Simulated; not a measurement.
**Single-point calculation of In$_{9}$Sb$_{10}$H$_{26}$ (charge +1)**

- system: In$_{9}$Sb$_{10}$H$_{26}$ (In9Sb10 wurtzite ring sphere), charge +1, multiplicity 3
- method: UKS PBE0-d3bjatm/def2-SVP

Some settings of this run were made unusual or wrong on purpose. The geometry comes from this level: r2SCAN-D4/def2-SVP.

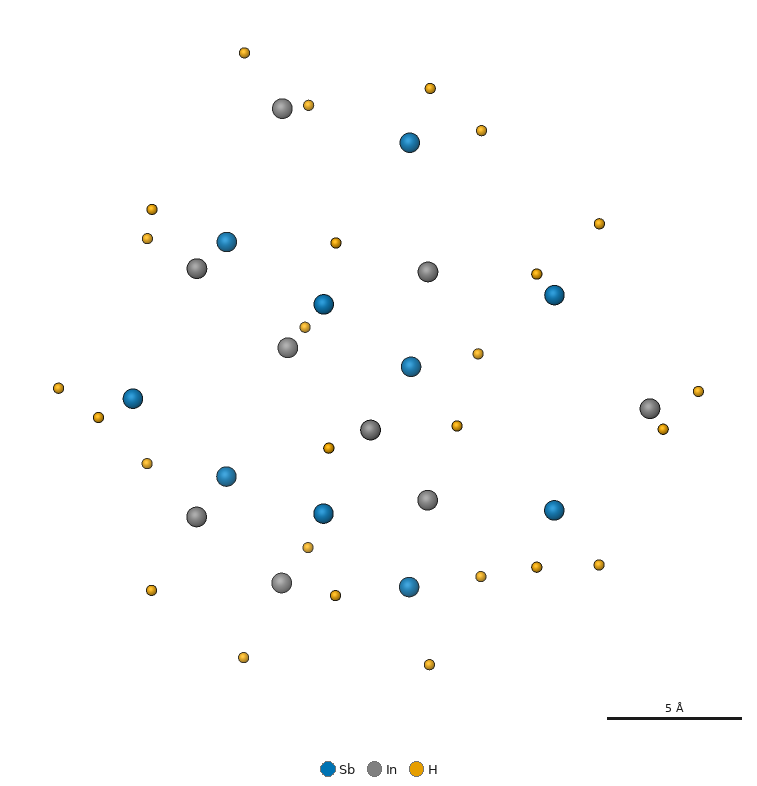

**Figure 1.** The input geometry (ball-and-stick view, seen at a tilt).

Input file:
```yaml
crystal:
  periodic: [false, false, false]
  atoms:
    - {symbol: Sb, position_ang: [1.334211, -9.104466, -0.154491]}
    - {symbol: In, position_ang: [1.436352, -9.711140, 5.441623]}
    - {symbol: Sb, position_ang: [1.235748, -4.071920, -7.762442]}
    - {symbol: In, position_ang: [-1.668932, -0.964756, -11.321573]}
    - {symbol: In, position_ang: [1.446627, -4.237834, -2.379777]}
    - {symbol: Sb, position_ang: [-2.743105, -1.584411, -0.355269]}
    - {symbol: Sb, position_ang: [1.602504, -4.286652, 6.200575]}
    - {symbol: In, position_ang: [-2.988073, -1.724491, 5.098922]}
    - {symbol: Sb, position_ang: [-2.898258, 3.107288, -7.763535]}
    - {symbol: In, position_ang: [-2.944118, 3.370708, -2.381099]}
    - {symbol: Sb, position_ang: [-7.214884, 5.707069, -0.157824]}
    - {symbol: Sb, position_ang: [-2.908930, 3.532407, 6.198546]}
    - {symbol: In, position_ang: [-7.689642, 6.100443, 5.438384]}
    - {symbol: Sb, position_ang: [5.630582, -1.403647, -0.764155]}
    - {symbol: In, position_ang: [6.148282, -1.969645, 4.591657]}
    - {symbol: In, position_ang: [5.330239, 3.073041, -3.902580]}
    - {symbol: Sb, position_ang: [1.603934, 5.573190, -0.764685]}
    - {symbol: Sb, position_ang: [5.481803, 3.162540, 6.206699]}
    - {symbol: In, position_ang: [1.372632, 6.308548, 4.590389]}
    - {symbol: H, position_ang: [-1.130870, -10.563403, -1.612159]}
    - {symbol: H, position_ang: [3.648491, -10.696977, -1.714949]}
    - {symbol: H, position_ang: [-1.569400, -10.733855, 6.077274]}
    - {symbol: H, position_ang: [4.410128, -10.890047, 5.947190]}
    - {symbol: H, position_ang: [0.749346, -7.147945, -8.579413]}
    - {symbol: H, position_ang: [4.348751, -4.014383, -8.558243]}
    - {symbol: H, position_ang: [-4.464973, -2.574292, -11.570945]}
    - {symbol: H, position_ang: [0.526539, 0.300135, -13.326403]}
    - {symbol: H, position_ang: [-5.338312, -3.080929, -1.536180]}
    - {symbol: H, position_ang: [1.834612, -3.938849, 9.396140]}
    - {symbol: H, position_ang: [-5.672223, -3.272307, 6.114469]}
    - {symbol: H, position_ang: [-5.797690, 4.239250, -8.586016]}
    - {symbol: H, position_ang: [-1.276911, 5.766789, -8.553580]}
    - {symbol: H, position_ang: [-9.710125, 4.301134, -1.616217]}
    - {symbol: H, position_ang: [-7.437712, 8.507520, -1.718267]}
    - {symbol: H, position_ang: [-2.493733, 3.560761, 9.394351]}
    - {symbol: H, position_ang: [-10.077894, 4.008397, 6.074351]}
    - {symbol: H, position_ang: [-7.225062, 9.265669, 5.942755]}
    - {symbol: H, position_ang: [8.021194, -3.209169, -1.945375]}
    - {symbol: H, position_ang: [8.981470, -3.281539, 5.504019]}
    - {symbol: H, position_ang: [3.462529, 1.995440, -6.396335]}
    - {symbol: H, position_ang: [8.132213, 4.691470, -3.945160]}
    - {symbol: H, position_ang: [1.237856, 8.546273, -1.946714]}
    - {symbol: H, position_ang: [5.450198, 3.144531, 9.419465]}
    - {symbol: H, position_ang: [8.250496, 4.759997, 5.871901]}
    - {symbol: H, position_ang: [1.654234, 9.418322, 5.501375]}
basis:
  gaussian: {orbitals: def2-SVP, fitting: {mean_field: def2-universal-jkfit}}
total_charge: 1
magnetization: {spin_polarized: true, initial_magnetization: 2}
hamiltonian: {xc: {name: PBE0}, dispersion: d3bjatm}
scf: {omitted_lower_state_checks: [starts]}
```

Hardware: 4 CPU threads and a GPU, shared host.

Launch command:
```bash
dft run in.yaml --threads 4 --pin off --events-out ev --progress --plain --max-ram 41984MiB --backend cuda --devices 0, --max-vram 37GiB
```

The program's output:
```
Functional definition: PBE0
  name "PBE0"
  cite "Adamo & Barone, J. Chem. Phys. 110, 6158 (1999) doi:10.1063/1.478522"
  cite "Perdew, Burke & Ernzerhof, Phys. Rev. Lett. 77, 3865 (1996) doi:10.1103/PhysRevLett.77.3865"
  parent pbe
  parameter a = 0.25
  parameter kappa = 0.804
  parameter beta = 0.06672455060314922
  exchange = (1 - a)*pbe_x(kappa = kappa, mu = beta*pi^2/3) + a*exact_x
  correlation = pbe_c(beta = beta)
these checks for a lower state are left out or cut short: starts
4610 factors; integrals over basis functions are off by at most 6.1e-1 eV
mean field evaluation 1: about -112134.4022 eV, gradient 7.1e1 eV
mean field evaluation 2: about -111292.6583 eV, gradient 1.9e2 eV
mean field evaluation 4: about -111391.0517 eV, gradient 1.3e2 eV
mean field evaluation 8: about -112246.3457 eV, gradient 1.6e1 eV
mean field evaluation 16: about -112281.8349 eV, gradient 1.3e0 eV
mean field evaluation 32: about -112282.0269 eV, gradient 2.5e-5 eV
mean field -112282.02691804 eV, -4126.2883817467 hartree, gradient 3.8e-6 eV, S^2 26.791673; 0 other end points of the search recorded, 0 dependent functions left out
reference -112282.02718939 eV, -4126.2883917187 hartree; 223, 221 occupied and 401, 403 virtual orbitals, 4610 factors
Total energy: -112283.07439513 eV, -4126.3268758195 hartree
Checks for a lower state left out: starts
```

What the run reported:

```tsv
quantity	value
outcome	converged
total energy	−112283.0744 eV
mean-field energy	−112282.0272 eV
dispersion energy	−1.0472 eV
⟨S²⟩	26.792
SCF solution under orbital rotations	stable
wall time	38 s (CPU time 47 s)
peak memory	1.5 GiB
```

What went wrong:

The input was spoiled on purpose: the coordinates are scaled as if typed in the wrong unit. The run converged all the same; its numbers are those of the faulty input and shouldn't be used. ⟨S²⟩ is 26.79 against 2.00 for a pure state: the solution is spin-contaminated.

Hardware: one NVIDIA H100 GPU, with 4 threads of AMD EPYC 7R13. The machine and GPU were shared with other jobs. The program was a development build.
